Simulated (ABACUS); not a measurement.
## HfO₂: single-point calculation at one volume of an equation of state (part 1 of 2)

HfO₂ (3 atoms in the cell), computed with Kohn-Sham DFT of a periodic cell, LDA, PseudoDojo NC SR 0.4.1 LDA stringent, no spin polarisation (ABACUS 3.10.1).

The structure derives from an entry of the Crystallography Open Database. It belongs to a series of runs on one base structure; here: volume scaled by 0.98.

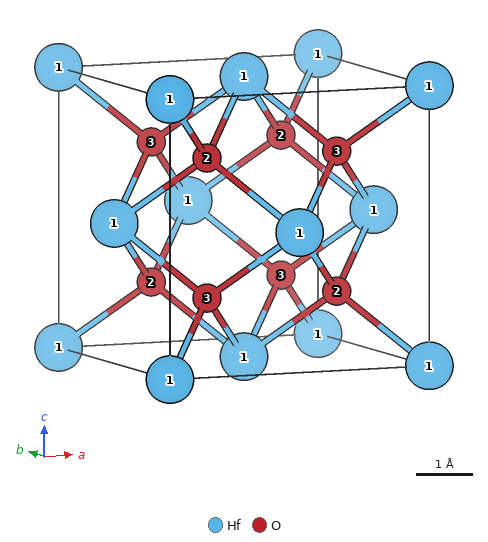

Fig. 1: The input geometry (ball-and-stick view of the cell 4 times as large as that of the calculation, set on its symmetry axes, seen slightly off an axis; atoms are numbered from 1 in the order of the input). An atom can appear more than once, as a periodic image.

### Input file
```python
"""ABACUS run from a structure file: ASE reads it, the script writes STRU, KPT and INPUT."""
import re
import subprocess
from ase.io import read
from ase.units import Bohr

atoms = read("POSCAR")
atoms = atoms[(-atoms.numbers).argsort(kind="stable")]  # ABACUS lists atoms element by element
pseudo = {'Hf': 'Hf.upf', 'O': 'O.upf'}
orbital = {}
magmoms = None
kmesh = [7, 7, 7]
params = {
    'suffix': 'HfO2',
    'calculation': 'scf',
    'basis_type': 'pw',
    'pseudo_dir': './',
    'symmetry': 1,
    'dft_functional': 'pz',
    'ecutwfc': 132,
    'pseudo_rcut': 7,
    'nspin': 1,
    'nbands': 23,
    'ks_solver': 'dav',
    'smearing_method': 'fd',
    'smearing_sigma': 0.00367493,
    'scf_thr': 1e-08,
    'scf_nmax': 100,
    'mixing_type': 'broyden',
    'mixing_beta': 0.7,
    'cal_force': 1,
    'cal_stress': 1,
    'kpar': 4,
}

symbols = atoms.get_chemical_symbols()
elements = list(dict.fromkeys(symbols))
lines = ["ATOMIC_SPECIES"] + [f"{e} {atoms.get_masses()[symbols.index(e)]:.4f} {pseudo[e]}" for e in elements]
if orbital:
    lines += ["", "NUMERICAL_ORBITAL"] + [orbital[e] for e in elements]
lines += ["", "LATTICE_CONSTANT", f"{1 / Bohr:.10f}", "", "LATTICE_VECTORS"]
lines += [" ".join(f"{x:.10f}" for x in v) for v in atoms.cell]
lines += ["", "ATOMIC_POSITIONS", "Direct"]
for e in elements:
    lines += ["", e, "0.0", str(symbols.count(e))]
    for i, p in enumerate(atoms.get_scaled_positions(wrap=False)):
        if symbols[i] == e:
            mag = "" if magmoms is None else " mag " + " ".join(str(x) for x in (magmoms[i] if isinstance(magmoms[i], list) else [magmoms[i]]))
            lines.append(" ".join(f"{x:.10f}" for x in p) + " 1 1 1" + mag)
open("STRU", "w").write("\n".join(lines) + "\n")
open("KPT", "w").write("K_POINTS\n0\nGamma\n%d %d %d 0 0 0\n" % tuple(kmesh))
open("INPUT", "w").write("INPUT_PARAMETERS\n" + "".join(f"{k:<20s}{v}\n" for k, v in params.items()))

done = subprocess.run(['mpirun', '-np', '4', 'abacus'])
if done.returncode:
    raise SystemExit(done.returncode)
log = open("OUT.HfO2/running_scf.log").read()
print("final energy (eV):", re.findall(r"FINAL_ETOT_IS (\S+)", log))
```

### File POSCAR
```
HfO2
1.0
    0.0000000000      2.5403350533      2.5403350533
    2.5403350533      0.0000000000      2.5403350533
    2.5403350533      2.5403350533      0.0000000000
Hf O
1 2
Direct
    0.0000000000      0.0000000000      0.0000000000
    0.7500000000      0.7500000000      0.7500000000
    0.2500000000      0.2500000000      0.2500000000
```

### File INPUT
```
INPUT_PARAMETERS
suffix              HfO2
calculation         scf
basis_type          pw
pseudo_dir          ./
symmetry            1
dft_functional      pz
ecutwfc             132
pseudo_rcut         7
nspin               1
nbands              23
ks_solver           dav
smearing_method     fd
smearing_sigma      0.00367493
scf_thr             1e-08
scf_nmax            100
mixing_type         broyden
mixing_beta         0.7
cal_force           1
cal_stress          1
kpar                4
```

### File STRU
```
ATOMIC_SPECIES
Hf 178.4900 Hf.upf
O 15.9990 O.upf

LATTICE_CONSTANT
1.8897261258

LATTICE_VECTORS
0.0000000000 2.5403350533 2.5403350533
2.5403350533 0.0000000000 2.5403350533
2.5403350533 2.5403350533 0.0000000000

ATOMIC_POSITIONS
Direct

Hf
0.0
1
0.0000000000 0.0000000000 -0.0000000000 1 1 1

O
0.0
2
0.7500000000 0.7500000000 0.7500000000 1 1 1
0.2500000000 0.2500000000 0.2500000000 1 1 1
```

### File KPT
```
K_POINTS
0
Gamma
7 7 7 0 0 0
```

Run on 4 threads of AMD EPYC (Zen 3), 32 GiB of memory available, shared host.

Launch command:
```bash
OMP_NUM_THREADS=1 python run_abacus.py > log
```

### What the program printed
```
ABACUS v3.10.1

               Atomic-orbital Based Ab-initio Computation at UStc

 ------------------------------------------------------------------------------------

 READING GENERAL INFORMATION
                           global_out_dir = OUT.HfO2/
                           global_in_card = INPUT
                               pseudo_dir = ./
                              orbital_dir =
                                    DSIZE = 4
                                    GSIZE = 1

 READING UNITCELL INFORMATION
                                    ntype = 2
                  lattice constant (Bohr) = 1.88973
              lattice constant (Angstrom) = 1

 READING ATOM TYPE 1
                               atom label = Hf
                      L=0, number of zeta = 1
                      L=1, number of zeta = 1
                      L=2, number of zeta = 1
             number of atom for this type = 1

 READING ATOM TYPE 2
                               atom label = O
                      L=0, number of zeta = 1
                      L=1, number of zeta = 1
                      L=2, number of zeta = 1
             number of atom for this type = 2

                        TOTAL ATOM NUMBER = 3
DIRECT COORDINATES
    atom                   x                   y                   z     mag                  vx                  vy                  vz
taud_Hf1            0.0000000000        0.0000000000        0.0000000000  0.0000        0.0000000000        0.0000000000        0.0000000000
taud_O1            0.7500000000        0.7500000000        0.7500000000  0.0000        0.0000000000        0.0000000000        0.0000000000
taud_O2            0.2500000000        0.2500000000        0.2500000000  0.0000        0.0000000000        0.0000000000        0.0000000000

                          Volume (Bohr^3) = 221.258
                             Volume (A^3) = 32.7871

 Lattice vectors: (Cartesian coordinate: in unit of a_0)
                   +0            +2.54034            +2.54034
             +2.54034                  +0            +2.54034
             +2.54034            +2.54034                  +0
 Reciprocal vectors: (Cartesian coordinate: in unit of 2 pi/a_0)
            -0.196824           +0.196824           +0.196824
            +0.196824           -0.196824           +0.196824
            +0.196824           +0.196824           -0.196824
 The esolver type has been set to : ksdft_pw

                PAO radial cut off (Bohr) = 7

 Read in pseudopotential file is Hf.upf
                     pseudopotential type = NC
          exchange-correlation functional = SLAPWNOGXNOGC
                 nonlocal core correction = 1
                        valence electrons = 26
                                     lmax = 3
                           number of zeta = 5
                     number of projectors = 8
                           L of projector = 0
                           L of projector = 0
                           L of projector = 1
                           L of projector = 1
                           L of projector = 2
                           L of projector = 2
                           L of projector = 3
                           L of projector = 3
 XC functional updated to : pz
          exchange-correlation functional = PZ
                PAO radial cut off (Bohr) = 7

 Read in pseudopotential file is O.upf
                     pseudopotential type = NC
          exchange-correlation functional = SLA PW NOGXNOGC
                 nonlocal core correction = 1
                        valence electrons = 6
                                     lmax = 2
                           number of zeta = 2
                     number of projectors = 5
                           L of projector = 0
                           L of projector = 0
                           L of projector = 1
                           L of projector = 1
                           L of projector = 2
 XC functional updated to : pz
          exchange-correlation functional = PZ
     initial pseudo atomic orbital number = 25

 SETUP THE ELECTRONS NUMBER
            electron number of element Hf = 26
      total electron number of element Hf = 26
             electron number of element O = 6
       total electron number of element O = 12
            AUTOSET number of electrons:  = 38
                           occupied bands = 19
                                   NBANDS = 23
                                   NLOCAL = 27

%%%%%%%%%%%%%%%%%%%%%%%%%%%%%%%%%%%%%%%%%%%%%%%%%%%%%%%%%%%%%%%%%%%%%%%%%%%%%%%%%%%%%%%%%%%%%%%%%%%%%%%%%%
 Warning: the number of valence electrons in pseudopotential > 4 for Hf: [Xe] 4f14 5d2 6s2
 Pseudopotentials with additional electrons can yield (more) accurate outcomes, but may be less efficient.
 If you're confident that your chosen pseudopotential is appropriate, you can safely ignore this warning.
%%%%%%%%%%%%%%%%%%%%%%%%%%%%%%%%%%%%%%%%%%%%%%%%%%%%%%%%%%%%%%%%%%%%%%%%%%%%%%%%%%%%%%%%%%%%%%%%%%%%%%%%%%

 SETUP THE PLANE WAVE BASIS
 energy cutoff for charge/potential (unit:Ry) = 528
            fft grid for charge/potential = [ 50, 50, 50 ]
                        fft grid division = [ 1, 1, 1 ]
        big fft grid for charge/potential = [ 50, 50, 50 ]
                                     nbxx = 125000
                                     nrxx = 125000

 SETUP PLANE WAVES FOR CHARGE/POTENTIAL
                    number of plane waves = 45239
                         number of sticks = 1663

 PARALLEL PW FOR CHARGE/POTENTIAL
     PROC   COLUMNS(POT)             PW
        1           1663          45239
 --------------- sum -------------------
        1           1663          45239
                            number of |g| = 414
                                  max |g| = 47.7275
                                  min |g| = 0

----------- Double Check Mixing Parameters Begin ------------
mixing_type: broyden
mixing_beta: 0.7
mixing_gg0: 1
mixing_gg0_min: 0.1
mixing_ndim: 8
----------- Double Check Mixing Parameters End ------------

 LATTICE VECTORS: (CARTESIAN COORDINATE: IN UNIT OF A0)
                   +0            +2.54034            +2.54034
             +2.54034                  +0            +2.54034
             +2.54034            +2.54034                  +0
                       right hand lattice = 1
                                   NORM_A = 3.59258
                                   NORM_B = 3.59258
                                   NORM_C = 3.59258
                           ALPHA (DEGREE) = 60
                           BETA  (DEGREE) = 60
                           GAMMA (DEGREE) = 60

 The lattice vectors have been changed (STRU_SIMPLE.cif)

(for optimal symmetric configuration:)
                             BRAVAIS TYPE = 3
                     BRAVAIS LATTICE NAME = 03. Cubic F (face-centered)
                                    ibrav = 3
                                    IBRAV = 3
                                  BRAVAIS = FACE CENTERED CUBIC
                       LATTICE CONSTANT A = 5.08067
Original cell was already a primitive cell.
                        ROTATION MATRICES = 48
              PURE POINT GROUP OPERATIONS = 48
                   SPACE GROUP OPERATIONS = 48
                              POINT GROUP = O_h
               POINT GROUP IN SPACE GROUP = O_h

 SETUP K-POINTS
                                    nspin = 1
                   Input type of k points = Monkhorst-Pack(Gamma)
                                   nkstot = 343
                       right hand lattice = 1
(for reciprocal lattice: )
                             BRAVAIS TYPE = 2
                     BRAVAIS LATTICE NAME = 02. Cubic I (body-centered)
                                    ibrav = 2
                       right hand lattice = 1
(for k-lattice: )
                             BRAVAIS TYPE = 2
                     BRAVAIS LATTICE NAME = 02. Cubic I (body-centered)
                                    ibrav = 2
                       right hand lattice = 1
                        ROTATION MATRICES = 48
                               nkstot_ibz = 20
K-POINTS REDUCTION ACCORDING TO SYMMETRY
     IBZ    DIRECT_X    DIRECT_Y    DIRECT_Z  WEIGHT  ibz2bz
       1  0.00000000  0.00000000  0.00000000  0.0029       0
       2  0.14285714  0.14285714  0.14285714  0.0233       1
       3  0.28571429  0.28571429  0.28571429  0.0233       2
       4  0.42857143  0.42857143  0.42857143  0.0233       3
       5  0.14285714  0.14285714  0.00000000  0.0175       8
       6  0.28571429  0.14285714  0.28571429  0.0700       9
       7  0.42857143  0.28571429  0.42857143  0.0700      10
       8 -0.42857143  0.42857143  0.42857143  0.0700      11
       9  0.42857143  0.28571429  0.28571429  0.0700      12
      10  0.28571429  0.14285714  0.14285714  0.0350      13
      11  0.28571429  0.28571429  0.00000000  0.0175      16
      12  0.42857143  0.42857143  0.14285714  0.0700      17
      13 -0.28571429  0.42857143  0.42857143  0.0700      18
      14 -0.42857143  0.28571429  0.28571429  0.0350      19
      15  0.42857143  0.42857143  0.00000000  0.0175      24
      16 -0.14285714  0.42857143  0.42857143  0.0350      25
      17  0.42857143  0.28571429  0.14285714  0.0700      66
      18 -0.42857143  0.42857143  0.28571429  0.1399      67
      19 -0.42857143  0.42857143  0.14285714  0.0700      74
      20 -0.28571429  0.42857143  0.28571429  0.0700      75

                               nkstot now = 20
[... K-POINTS DIRECT COORDINATES: 20 rows ...]

           k-point number in this process = 5
       minimum distributed K point number = 5
[... stars of the k points ...]

[... K-POINTS CARTESIAN COORDINATES: 5 rows ...]

[... K-POINTS DIRECT COORDINATES: 5 rows ...]

 SETUP PLANE WAVES FOR WAVE FUNCTIONS
     energy cutoff for wavefunc (unit:Ry) = 132
              fft grid for wave functions = [ 50, 50, 50 ]
                    number of plane waves = 6375
                         number of sticks = 451

 PARALLEL PW FOR WAVE FUNCTIONS
     PROC   COLUMNS(POT)             PW
        1            451           6375
 --------------- sum -------------------
        1            451           6375
```
